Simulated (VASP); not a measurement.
## Geometry relaxation of SnAs (part 1 of 3)

- system: SnAs (Fm-3m, 2 atoms in the cell)
- method: Kohn-Sham DFT of a periodic cell, PBEsol, VASP PAW PBE potentials, recommended, no spin polarisation (VASP 6.6.1)

The structure derives from an entry of the Crystallography Open Database.

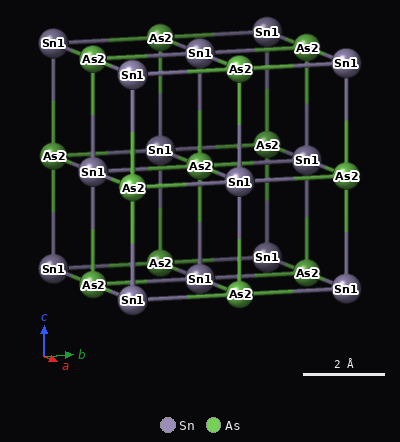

**Figure 1.** The structure as given in the input (ball-and-stick view of the cell 4 times as large as that of the calculation, set on its symmetry axes, seen slightly off an axis; atoms are numbered from 1 in the order of the input). An atom can appear more than once, as a periodic image. Near neighbours in the periodic cell (some may lie outside the picture): Sn has 6 As at 2.84 Å; As has 6 Sn at 2.84 Å.

INCAR
```
SYSTEM = SnAs
ALGO = Normal
EDIFF = 1E-7
EDIFFG = -0.002
ENCUT = 520
GGA = PS
IBRION = 2
ISIF = 3
ISMEAR = 0
LASPH = .TRUE.
LCHARG = .FALSE.
LREAL = .FALSE.
LWAVE = .FALSE.
NELM = 60
NSW = 80
PREC = Accurate
SIGMA = 0.02
```

KPOINTS
```
k-points
0
G
  10 10 10
  0 0 0
```

POSCAR
```
SnAs
1.0
    0.0000000000      2.8405000000      2.8405000000
    2.8405000000      0.0000000000      2.8405000000
    2.8405000000      2.8405000000      0.0000000000
Sn As
1 1
Direct
    0.0000000000      0.0000000000      0.0000000000
    0.5000000000      0.5000000000      0.5000000000
```

Run as:
```bash
cat potpaw_PBE.64/Sn_d/POTCAR potpaw_PBE.64/As/POTCAR > POTCAR
mpirun -np 1 vasp_std > vasp.out
```

OSZICAR
```
N       E                     dE             d eps       ncg     rms          rms(c)
DAV:   1     0.117311921170E+03    0.11731E+03   -0.95221E+03  1227   0.183E+03
DAV:   2    -0.190342685299E+00   -0.11750E+03   -0.11513E+03  1282   0.396E+02
DAV:   3    -0.941558528480E+01   -0.92252E+01   -0.90311E+01  1572   0.984E+01
DAV:   4    -0.963966359300E+01   -0.22408E+00   -0.22384E+00  1360   0.166E+01
DAV:   5    -0.964689034082E+01   -0.72267E-02   -0.72265E-02  1760   0.292E+00    0.284E+00
DAV:   6    -0.953872563330E+01    0.10816E+00   -0.23286E-01  1662   0.580E+00    0.166E+00
DAV:   7    -0.952906694798E+01    0.96587E-02   -0.52582E-02  1593   0.207E+00    0.552E-01
DAV:   8    -0.952796503851E+01    0.11019E-02   -0.39210E-03  1505   0.793E-01    0.641E-02
DAV:   9    -0.952796530860E+01   -0.27010E-06   -0.27658E-04  1541   0.221E-01    0.559E-02
DAV:  10    -0.952796523967E+01    0.68927E-07   -0.20664E-05  1440   0.393E-02    0.283E-02
DAV:  11    -0.952796359484E+01    0.16448E-05   -0.72847E-06  1676   0.324E-02    0.479E-03
DAV:  12    -0.952796322412E+01    0.37072E-06   -0.71123E-07  1397   0.975E-03    0.258E-03
DAV:  13    -0.952796322026E+01    0.38690E-08   -0.29204E-08   791   0.179E-03
   1 F= -.95279632E+01 E0= -.95276912E+01  d E =-.952796E+01
       N       E                     dE             d eps       ncg     rms          rms(c)
DAV:   1    -0.966841386477E+01   -0.14045E+00   -0.32538E+00  1542   0.356E+01    0.202E+00
DAV:   2    -0.955963408661E+01    0.10878E+00   -0.18370E-01  1487   0.870E+00    0.921E-01
DAV:   3    -0.953161000573E+01    0.28024E-01   -0.86923E-02  1542   0.543E+00    0.126E-01
DAV:   4    -0.953090680329E+01    0.70320E-03   -0.31367E-03  1417   0.762E-01    0.601E-02
DAV:   5    -0.953061116858E+01    0.29563E-03   -0.23963E-04  1845   0.179E-01    0.218E-02
DAV:   6    -0.953059247775E+01    0.18691E-04   -0.78043E-05  1537   0.176E-01    0.639E-03
DAV:   7    -0.953059123917E+01    0.12386E-05   -0.38038E-06  1480   0.252E-02    0.243E-03
DAV:   8    -0.953059131670E+01   -0.77535E-07   -0.33115E-07  1265   0.562E-03
   2 F= -.95305913E+01 E0= -.95303243E+01  d E =-.262810E-02
       N       E                     dE             d eps       ncg     rms          rms(c)
DAV:   1    -0.955082674970E+01   -0.20236E-01   -0.42642E-01  1547   0.122E+01    0.754E-01
DAV:   2    -0.953573379038E+01    0.15093E-01   -0.26270E-02  1477   0.334E+00    0.338E-01
DAV:   3    -0.953202165851E+01    0.37121E-02   -0.10991E-02  1526   0.197E+00    0.490E-02
DAV:   4    -0.953193517863E+01    0.86480E-04   -0.38940E-04  1342   0.252E-01    0.238E-02
DAV:   5    -0.953190150488E+01    0.33674E-04   -0.30200E-05  1818   0.594E-02    0.546E-03
DAV:   6    -0.953190103725E+01    0.46763E-06   -0.37998E-06  1522   0.369E-02    0.232E-03
DAV:   7    -0.953190112176E+01   -0.84504E-07   -0.30665E-07  1294   0.558E-03
   3 F= -.95319011E+01 E0= -.95316330E+01  d E =-.393790E-02
       N       E                     dE             d eps       ncg     rms          rms(c)
DAV:   1    -0.953192142249E+01   -0.20385E-04   -0.50221E-04  1542   0.426E-01    0.257E-02
DAV:   2    -0.953190350028E+01    0.17922E-04   -0.30509E-05  1477   0.114E-01    0.116E-02
DAV:   3    -0.953189934486E+01    0.41554E-05   -0.13095E-05  1531   0.678E-02    0.165E-03
DAV:   4    -0.953189947700E+01   -0.13214E-06   -0.46635E-07  1270   0.885E-03    0.798E-04
DAV:   5    -0.953189960790E+01   -0.13089E-06   -0.26738E-08   646   0.205E-03    0.176E-04
DAV:   6    -0.953189963633E+01   -0.28435E-07   -0.12515E-08   621   0.215E-03
   4 F= -.95318996E+01 E0= -.95316314E+01  d E =-.393642E-02
       N       E                     dE             d eps       ncg     rms          rms(c)
DAV:   1    -0.953189973071E+01   -0.12281E-06   -0.35282E-07   987   0.112E-02    0.681E-04
DAV:   2    -0.953189972356E+01    0.71482E-08   -0.21408E-08   611   0.309E-03
   5 F= -.95318997E+01 E0= -.95316315E+01  d E =-.872287E-07
       N       E                     dE             d eps       ncg     rms          rms(c)
DAV:   1    -0.953190007093E+01   -0.34022E-06   -0.27663E-06  1457   0.315E-02    0.200E-03
DAV:   2    -0.953189998276E+01    0.88175E-07   -0.16679E-07   611   0.871E-03
   6 F= -.95319000E+01 E0= -.95316318E+01  d E =-.346426E-06
       N       E                     dE             d eps       ncg     rms          rms(c)
DAV:   1    -0.953189993358E+01    0.13735E-06   -0.77023E-08   626   0.517E-03    0.141E-04
DAV:   2    -0.953189991609E+01    0.17487E-07   -0.11310E-08   611   0.144E-03
   7 F= -.95318999E+01 E0= -.95316317E+01  d E =0.666646E-07
       N       E                     dE             d eps       ncg     rms          rms(c)
DAV:   1    -0.953189991522E+01    0.18360E-07   -0.25464E-09   611   0.671E-04    0.855E-05
DAV:   2    -0.953189990914E+01    0.60800E-08   -0.79557E-10   611   0.369E-04
   8 F= -.95318999E+01 E0= -.95316317E+01  d E =0.736181E-07
       N       E                     dE             d eps       ncg     rms          rms(c)
DAV:   1    -0.953189991019E+01    0.50295E-08   -0.30757E-09   611   0.105E-03    0.609E-05
DAV:   2    -0.953189991034E+01   -0.15007E-09   -0.32650E-10   611   0.322E-04
   9 F= -.95318999E+01 E0= -.95316317E+01  d E =0.724176E-07
       N       E                     dE             d eps       ncg     rms          rms(c)
DAV:   1    -0.953189992274E+01   -0.12552E-07   -0.95987E-09   611   0.189E-03    0.117E-04
DAV:   2    -0.953189992277E+01   -0.28194E-10   -0.73983E-10   611   0.554E-04
  10 F= -.95318999E+01 E0= -.95316317E+01  d E =0.599875E-07
       N       E                     dE             d eps       ncg     rms          rms(c)
DAV:   1    -0.953189994860E+01   -0.25859E-07   -0.37193E-08   611   0.371E-03    0.233E-04
DAV:   2    -0.953189995027E+01   -0.16721E-08   -0.29286E-09   611   0.110E-03
  11 F= -.95319000E+01 E0= -.95316317E+01  d E =0.324844E-07
       N       E                     dE             d eps       ncg     rms          rms(c)
DAV:   1    -0.953190000495E+01   -0.56353E-07   -0.14899E-07   611   0.742E-03    0.466E-04
DAV:   2    -0.953190000465E+01    0.30013E-09   -0.11824E-08   611   0.221E-03
  12 F= -.95319000E+01 E0= -.95316318E+01  d E =-.218961E-07
       N       E                     dE             d eps       ncg     rms          rms(c)
DAV:   1    -0.953190012430E+01   -0.11934E-06   -0.60576E-07   987   0.148E-02    0.959E-04
DAV:   2    -0.953190010936E+01    0.14943E-07   -0.43138E-08   611   0.440E-03
  13 F= -.95319001E+01 E0= -.95316319E+01  d E =-.126597E-06
       N       E                     dE             d eps       ncg     rms          rms(c)
DAV:   1    -0.953190039740E+01   -0.27310E-06   -0.24430E-06  1552   0.296E-02    0.193E-03
DAV:   2    -0.953190031378E+01    0.83621E-07   -0.15164E-07   621   0.829E-03
  14 F= -.95319003E+01 E0= -.95316321E+01  d E =-.331020E-06
       N       E                     dE             d eps       ncg     rms          rms(c)
DAV:   1    -0.953190107516E+01   -0.67776E-06   -0.96277E-06  1557   0.589E-02    0.383E-03
DAV:   2    -0.953190071486E+01    0.36031E-06   -0.63053E-07  1057   0.165E-02    0.174E-03
DAV:   3    -0.953190056684E+01    0.14802E-06   -0.31286E-07  1147   0.102E-02    0.282E-04
DAV:   4    -0.953190052692E+01    0.39920E-07   -0.14805E-08   611   0.162E-03
  15 F= -.95319005E+01 E0= -.95316323E+01  d E =-.544157E-06
       N       E                     dE             d eps       ncg     rms          rms(c)
DAV:   1    -0.953190285290E+01   -0.22861E-05   -0.44478E-05  1542   0.127E-01    0.760E-03
DAV:   2    -0.953190141461E+01    0.14383E-05   -0.26324E-06  1482   0.334E-02    0.343E-03
DAV:   3    -0.953190096181E+01    0.45280E-06   -0.11311E-06  1294   0.200E-02    0.471E-04
DAV:   4    -0.953190087990E+01    0.81905E-07   -0.52395E-08   666   0.288E-03
  16 F= -.95319009E+01 E0= -.95316327E+01  d E =-.897142E-06
```

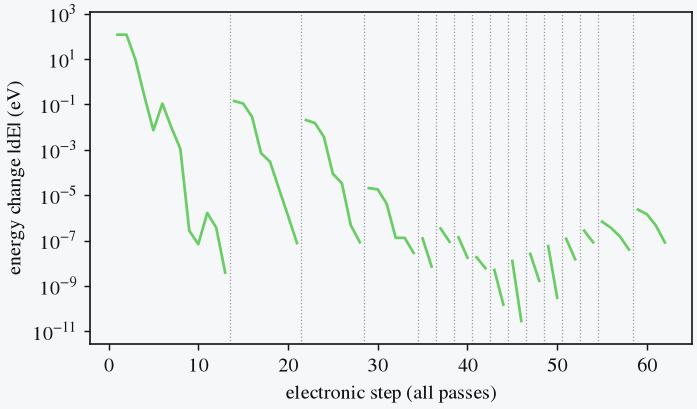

**Figure 2.** Convergence of the self-consistent field: energy change |dE| against the electronic step. Each stretch between dotted lines is the SCF of one geometry step of a relaxation. The 16 ionic steps take 2 to 13 electronic steps each. The density is held fixed in the first few steps, and dE rises again when its update begins.

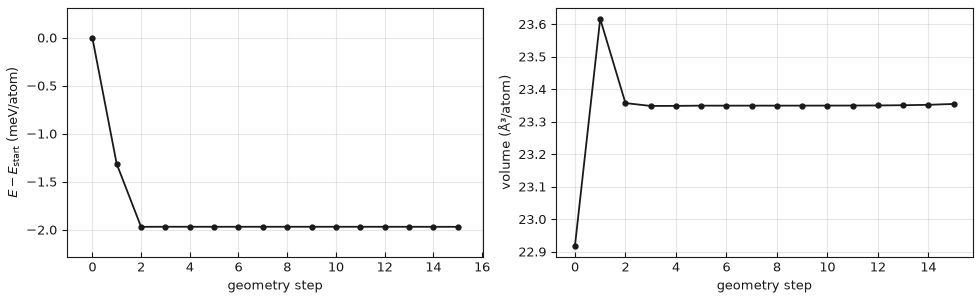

**Figure 3.** Progress of the relaxation, step by step (steps are counted from 0).

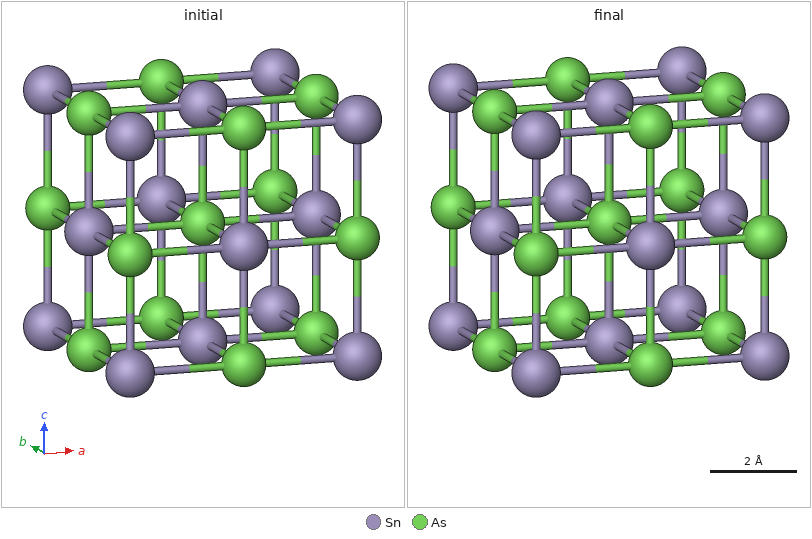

**Figure 4.** Before (left) and after (right) the relaxation, at one scale (ball-and-stick view of the cell 4 times as large as that of the calculation, set on its symmetry axes, seen slightly off an axis). No atom moves by more than 0.005 Å relative to the cell. The drawn cell changes as follows: a = b = c 5.681 → 5.717 Å (+0.6 %); the volume changes by +1.9 %. Distances before and after: Sn1–As2 2.841 → 2.858 Å. The space group stays Fm-3m (No. 225). Over 15 geometry steps the energy falls by 2.0 meV per atom. All forces vanish by symmetry, so only the cell relaxes. (Atoms are counted from 1 in the order of the input.)

Parts of OUTCAR
```
SYSTEM = SnAs
   EDIFF = 1E-7
   EDIFFG = -0.002
   ENCUT = 520
   GGA = PS
   IBRION = 2
   ISIF = 3
   ISMEAR = 0
   LASPH = .TRUE.
   LREAL = .FALSE.
   NELM = 60
   NSW = 80
   PREC = Accurate

 ion  position               nearest neighbor table
   1  0.000  0.000  0.000-   2 2.84   2 2.84   2 2.84   2 2.84   2 2.84   2 2.84
   2  0.500  0.500  0.500-   1 2.84   1 2.84   1 2.84   1 2.84   1 2.84   1 2.84

  LATTYP: Found a face centered cubic cell.
 ALAT       =     5.6810000000

  Lattice vectors:

 A1 = (   0.0000000000,   2.8405000000,   2.8405000000)
 A2 = (   2.8405000000,   0.0000000000,   2.8405000000)
 A3 = (   2.8405000000,   2.8405000000,   0.0000000000)

Analysis of symmetry for initial positions (statically):
=====================================================================
 Subroutine PRICEL returns:
 Original cell was already a primitive cell.

 Routine SETGRP: Setting up the symmetry group for a
 face centered cubic supercell.

 Subroutine GETGRP returns: Found 48 space group operations
 (whereof 48 operations were pure point group operations)
 out of a pool of 48 trial point group operations.

The static configuration has the point symmetry O_h .

Analysis of symmetry for dynamics (positions and initial velocities):
=====================================================================
 Subroutine PRICEL returns:
 Original cell was already a primitive cell.

 Routine SETGRP: Setting up the symmetry group for a
 face centered cubic supercell.

 Subroutine GETGRP returns: Found 48 space group operations
 (whereof 48 operations were pure point group operations)
 out of a pool of 48 trial point group operations.

The dynamic configuration has the point symmetry O_h .

 Subroutine INISYM returns: Found 48 space group operations
 (whereof 48 operations are pure point group operations),
 and found     1 'primitive' translations

----------------------------------------------------------------------------------------

                                     Primitive cell

  volume of cell :      45.8368

  direct lattice vectors                    reciprocal lattice vectors
     0.000000000  2.840500000  2.840500000    -0.176025348  0.176025348  0.176025348
     2.840500000  0.000000000  2.840500000     0.176025348 -0.176025348  0.176025348
     2.840500000  2.840500000  0.000000000     0.176025348  0.176025348 -0.176025348

  length of vectors
     4.017073624  4.017073624  4.017073624     0.304884846  0.304884846  0.304884846

  position of ions in fractional coordinates (direct lattice)
     0.000000000  0.000000000  0.000000000
     0.500000000  0.500000000  0.500000000

  ion indices of the primitive-cell ions
   primitive index   ion index
                 1           1
                 2           2

----------------------------------------------------------------------------------------

 KPOINTS: k-points

Automatic generation of k-mesh.
 Grid dimensions read from file:
 generate k-points for:   10   10   10

 Generating k-lattice:

  Cartesian coordinates                     Fractional coordinates (reciprocal lattice)
    -0.017602535  0.017602535  0.017602535     0.100000000  0.000000000  0.000000000
     0.017602535 -0.017602535  0.017602535     0.000000000  0.100000000  0.000000000
     0.017602535  0.017602535 -0.017602535     0.000000000  0.000000000  0.100000000

  Length of vectors
     0.030488485  0.030488485  0.030488485

  Shift w.r.t. Gamma in fractional coordinates (k-lattice)
     0.000000000  0.000000000  0.000000000

 Subroutine IBZKPT returns following result:
 ===========================================

 Found     47 irreducible k-points:

 Following reciprocal coordinates:
            Coordinates               Weight
  0.000000  0.000000  0.000000      1.000000
  0.100000  0.000000  0.000000      8.000000
  0.200000  0.000000  0.000000      8.000000
  0.300000  0.000000  0.000000      8.000000
  0.400000  0.000000  0.000000      8.000000
  0.500000  0.000000  0.000000      4.000000
  0.100000  0.100000  0.000000      6.000000
  0.200000  0.100000  0.000000     24.000000
  0.300000  0.100000  0.000000     24.000000
  0.400000  0.100000  0.000000     24.000000
  0.500000  0.100000  0.000000     24.000000
 -0.400000  0.100000  0.000000     24.000000
 -0.300000  0.100000  0.000000     24.000000
 -0.200000  0.100000  0.000000     24.000000
 -0.100000  0.100000  0.000000     12.000000
  0.200000  0.200000  0.000000      6.000000
  0.300000  0.200000  0.000000     24.000000
  0.400000  0.200000  0.000000     24.000000
  0.500000  0.200000  0.000000     24.000000
 -0.400000  0.200000  0.000000     24.000000
 -0.300000  0.200000  0.000000     24.000000
 -0.200000  0.200000  0.000000     12.000000
  0.300000  0.300000  0.000000      6.000000
  0.400000  0.300000  0.000000     24.000000
 [... further k-points ...]
   k-points           NKPTS =     47   k-points in BZ     NKDIM =     47   number of bands    NBANDS=     13
   number of dos      NEDOS =    301   number of ions     NIONS =      2
   total plane-waves  NPLWV =  27000
   dimension x,y,z NGX =    30 NGY =   30 NGZ =   30
   dimension x,y,z NGXF=    60 NGYF=   60 NGZF=   60
   ions per type =               1   1
   NGX,Y,Z   is equivalent  to a cutoff of  12.42, 12.42, 12.42 a.u.
   NGXF,Y,Z  is equivalent  to a cutoff of  24.83, 24.83, 24.83 a.u.
 SYSTEM =  SnAs
   PREC   = accura    normal or accurate (medium, high low for compatibility)
   ISTART =      0    job   : 0-new  1-cont  2-samecut
   ICHARG =      2    charge: 1-file 2-atom 10-const
   ISPIN  =      1    spin polarized calculation?
   LNONCOLLINEAR =      F non collinear calculations
   LSORBIT =      F    spin-orbit coupling
   LASPH  =      T    aspherical Exc in radial PAW
   ENCUT  =  520.0 eV  38.22 Ry    6.18 a.u.   7.47  7.47  7.47*2*pi/ulx,y,z
   NELM   =     60;   NELMIN=  2; NELMDL= -5     # of ELM steps
   EDIFF  = 0.1E-06   stopping-criterion for ELM
   LREAL  =      F    real-space projection
   EDIFFG = -.2E-02   stopping-criterion for IOM
   NSW    =     80    number of steps for IOM
   IBRION =      2    ionic relax: 0-MD 1-quasi-New 2-CG
   NFREE  =      1    steps in history (QN), initial steepest desc. (CG)
   ISIF   =      3    stress and relaxation
   ISYM   =      2    0-nonsym 1-usesym 2-fastsym
   POTIM  = 0.5000    time-step for ionic-motion
   TEBEG  =    0.0;   TEEND  =   0.0 temperature during run
   PSTRESS=    0.0 pullay stress
   NELECT =      19.0000    total number of electrons
   NUPDOWN=      -1.0000    fix difference up-down
   EMIN   =  10.00;   EMAX   =-10.00  energy-range for DOS
   EFERMI =   0.00;   METHOD = LEGACY
   ISMEAR =     0;   SIGMA  =   0.02  broadening in eV -4-tet -1-fermi 0-gaus
   EFERMI_NEDOS =   21; number of points for ismear=-14 and -15
   IALGO  =     38    algorithm
   IMIX   =      4    mixing-type and parameters
     AMIX     =   0.40;   BMIX     =  1.00
     AMIX_MAG =   1.60;   BMIX_MAG =  1.00
  volume/ion in A,a.u.               =      22.92       154.66
  Fermi-wavevector in a.u.,A,eV,Ry     =   1.220641  2.306677 20.272193  1.489964
  Thomas-Fermi vector in A             =   2.355851
   LORBIT       =      0    0 simple, 1 ext, 2 COOP (PROOUT), +10 PAW based schemes
   GGA     = PS    functional components
   LHFCALC =     F    Hartree Fock is set to
   AEXX    =    0.0000 exact exchange contribution
   IVDW    =     0    specifies the selected vdW correction
   LEPSILON=     F    determine dielectric tensor
   LRPA    =     F    only Hartree local field effects (RPA)
 conjugate gradient relaxation of ions
 non-spin polarized calculation
 Gauss-broadening in eV      SIGMA  =   0.02
  energy-cutoff  :      520.00
  volume of cell :       45.84
 maximum number of plane-waves:      1258
 NGX is ok and might be reduce to    30
   NGX = 15   NGY = 15   NGZ = 15

--------------------------------------- Ionic step        1  -------------------------------------------

 number of electron      18.9999997 magnetization

 Free energy of the ion-electron system (eV)
  ---------------------------------------------------
  ext. energy  EPLUGINS =         0.00000000
  ---------------------------------------------------
  free energy    TOTEN  =        -9.52796322 eV

  energy without entropy =       -9.52741918  energy(sigma->0) =       -9.52769120

------------------------ aborting loop because EDIFF is reached ----------------------------------------
```

Timing: the PBEsol cell relaxation behind this (2 atoms in its input) took 2 min of wall time on one MPI rank of Intel Xeon Platinum 8488C (Sapphire Rapids). The host was shared, so the time is rough.
